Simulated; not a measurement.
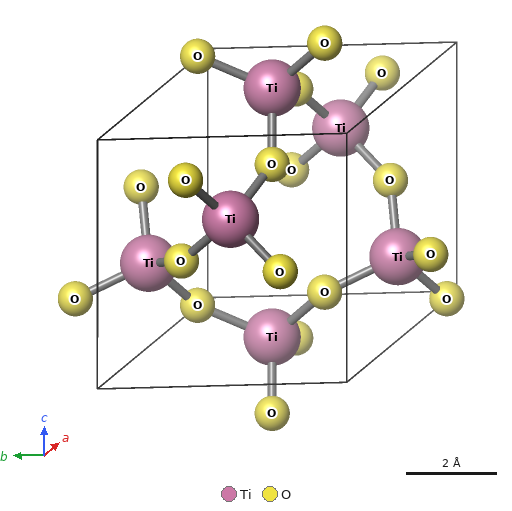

A ball-and-stick rendering, viewed from a general direction. One unit cell is framed, with atoms on its boundary repeated. Some atoms of the next cells are drawn as well.

TiO2, a = 5.56 Å, b = 5.55 Å, c = 6.06 Å, α = 89.94°, β = 89.98°, γ = 119.99°.

Method used: DFT r2SCAN, scalar-relativistic, plane waves, PAW. It ran with a plane-wave cutoff of 500 eV, a 6×6×4 k-point grid, Gaussian smearing of 0.05 eV, no spin polarisation.

What is the electronic character?

Answer. An insulator at this level, with a gap of 4.05 eV on the k-mesh (the true edges may lie between mesh points, so the gap can be somewhat smaller).

The structure comes from an entry, possibly a prediction, of the Crystallography Open Database. The geometry was optimised with the program, DFT r2SCAN, scalar-relativistic, plane waves, PAW.

Cost: the r2SCAN cell relaxation behind this (9 atoms in its input) needed 1.8 min on 2 threads of Intel Xeon 6975P-C (Granite Rapids), with a peak memory of 1.1 GiB. The host was shared, so the time is rough. The program was a development build.
